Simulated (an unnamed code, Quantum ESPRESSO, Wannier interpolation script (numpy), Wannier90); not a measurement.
# Spin Hall response of RuN, part 3 of 3

Wanted: a Wannier model of RuN with spin–orbit coupling and its spin Hall conductivity.

Quantum ESPRESSO and Wannier90; PBE, plane waves, spinors with spin–orbit coupling; Wannier interpolation.

So far. Step 8 (Sums over the zone): The model follows the run's bands within 1.5 eV of the Fermi energy to 7 meV r.m.s. and 33 meV at worst, inside the 50 and 400 meV that were set as limits. Step 8 (Sums over the zone): On the meshes from coarse to fine the spin Hall component z:xy at 100 K reads -30, -44 and -34 (hbar/e) S/cm. The last step changes it by about 28 %, so the sum is not converged.

## 9. Spin Hall conductivity by postw90

Level of this step: PBE plane-wave DFT on spinors with spin-orbit coupling, PseudoDojo norm-conserving fully relativistic potentials; Wannier interpolation, rigid bands, intrinsic parts (Wannier90).

postw90 gives one component by its own formula, as a check of size and sign.

Contents of w.win:

```
(the same file with)
berry = true
berry_task = shc
shc_method = qiao
berry_kmesh = 25 25 25
shc_alpha = 1
shc_beta = 2
shc_gamma = 3
kubo_adpt_smr = false
kubo_smr_fixed_en_width = 0.05
fermi_energy_min = 15.2985
fermi_energy_max = 17.2985
fermi_energy_step = 0.1
```

The run is started by

```console
$ OMP_NUM_THREADS=1 mpirun -n 2 postw90.x w > shc.out
```

Log:

```text
[excerpt: banners, tables of k-points and intermediate centres left out]
                                    SYSTEM
                                    ------
                              Lattice Vectors (Ang)
                    a_1     0.000000   2.282137   2.282137
                    a_2     2.282137   0.000000   2.282137
                    a_3     2.282137   2.282137   0.000000
                   Unit Cell Volume:      23.77142  (Ang^3)
                        Reciprocal-Space Vectors (Ang^-1)
                    b_1    -1.376601   1.376601   1.376601
                    b_2     1.376601  -1.376601   1.376601
                    b_3     1.376601   1.376601  -1.376601
 *----------------------------------------------------------------------------*
 |   Site       Fractional Coordinate          Cartesian Coordinate (Ang)     |
 +----------------------------------------------------------------------------+
 | ru   1   0.00000   0.00000   0.00000   |    0.00000   0.00000   0.00000    |
 | n    1   0.75000   0.75000   0.75000   |    3.42321   3.42321   3.42321    |
 *----------------------------------------------------------------------------*
 *-------------------------------- POSTW90 -----------------------------------*
 |  Number of Wannier Functions               :                20             |
 |  Number of electrons per state             :                 1             |
 |  Scissor shift applied to conduction bands :             0.000             |
 |  Number of valence bands                   :       not defined             |
 |  Fermi energy     :      21 steps from   15.299 to   17.299 eV             |
 |  Output verbosity (1=low, 5=high)          :                 1             |
 |  Timing Level (1=low, 5=high)              :                 1             |
[... cut ...]
 +----------------------------------------------------------------------------+
 | Completeness relation is fully satisfied [Eq. (B1), PRB 56, 12847 (1997)]  |
 +----------------------------------------------------------------------------+
 |                  b_k Vectors (Ang^-1) and Weights (Ang^2)                  |
 |                  ----------------------------------------                  |
 |            No.         b_k(x)      b_k(y)      b_k(z)        w_b           |
 |            ---        --------------------------------     --------        |
 +----------------------------------------------------------------------------+
 |                           b_k Directions (Ang^-1)                          |
 |                           -----------------------                          |
 |            No.           x           y           z                         |
 |            ---        --------------------------------                     |
 +----------------------------------------------------------------------------+
 Reading restart information from file w.chk :
 written on   at 21:06:10 ... done
 Reading overlaps from w.mmn in get_AA_R
 Reading spin matrices from w.spn in get_SS_R : Created
 Reading spin matrices from w.spn in get_SHC_R : Created
 Reading overlaps from w.mmn in get_SHC_R
 Properties calculated in module  b e r r y
   * Spin Hall Conductivity
     Qiao's SHC (Phys.Rev.B 98.214402)
     Fermi energy scan
 Calculation started
   k-points       wall      diff
 Interpolation grid: 25 25 25
 Using fixed smearing
       fixed smearing width    0.050 eV
 Output data files related to Spin Hall conductivity:
   * w-shc-fermiscan.dat
 All done: postw90 exiting
```

T = 0 K, mesh [25, 25, 25]. Spin Hall conductivity, z:xy against shift of the Fermi energy, zero at the Fermi energy typed for the model:

```tsv
shift of the Fermi energy (eV)	spin Hall conductivity, z:xy ((hbar/e) S/cm)
-1.000	-128
-0.900	-140
-0.800	-130
-0.700	-110
-0.600	17.9
-0.500	88.5
-0.400	321
-0.300	381
-0.200	182
-0.100	42.2
0.000	156
0.100	6.9
0.200	-328
0.300	179
0.400	206
0.500	130
0.600	735
0.700	1155
0.800	917
0.900	384
1.000	428
```

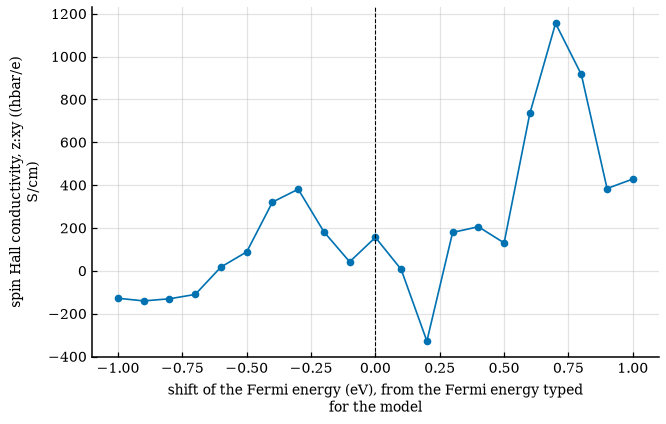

Spin Hall conductivity, z:xy against shift of the Fermi energy.

The scan is centred on the Fermi energy typed for the model. At zero temperature and on this coarse mesh it is a rough check: at zero shift it gives 156, and the dense sum at 100 K gave -33.9 for this component. The two also damp close pairs of states differently (0.05 and 0.02 eV), which matters where spin–orbit splittings are that small.

## 10. What came out

```yaml
spin_hall_conductivity_z_xy_spin_current_field_at_100_k: -34 (hbar/e) S/cm
orbital_hall_conductivity_z_xy_at_100_k_atom_centred_l_of_all_projected_shells: 2016 (hbar/e) S/cm
wannier_functions: 20, miss along the path 7 meV r.m.s. near the Fermi energy
```

The spin Hall conductivity z:xy is -34 (hbar/e) S/cm (in doubt, see below). Within ±1.0 eV this spin Hall component is largest in size, about 362, with the Fermi energy shifted by -0.35 eV, and it changes sign in that range; away from zero shift the mesh wasn't checked. In doubt: the spin Hall value (not converged in the mesh; on the coarsest mesh the averaging over the point group removed a part that isn't small against it). The curvature on the map reaches about 9.6 Å². Only the intrinsic part is computed; wherever there are carriers, scattering adds side-jump and skew parts of either sign. The cell comes from a database of computed structures and need not be a phase that has been made.

[Logs and program files are shortened in this print: banners, set-up blocks, solver, clock and traceback lines can be left out without a mark of their own.]

[Logs are printed without paths, hosts, clocks, repeated set-up lines and the standing remarks that a program may print on its own settings, such as how far it seeks lower states.]

[Hosts, paths, dates, database ids (printed as entryN), source tags and the programs' standing remarks are cut or masked in the printed files.]

[Where a cell is said to come from a database of computed structures, the database is the Materials Project.]

[Lattice constants of own cells that a recipe calls measured were typed without a cited source.]

[This study's Quantum ESPRESSO runs used version 7.5.]
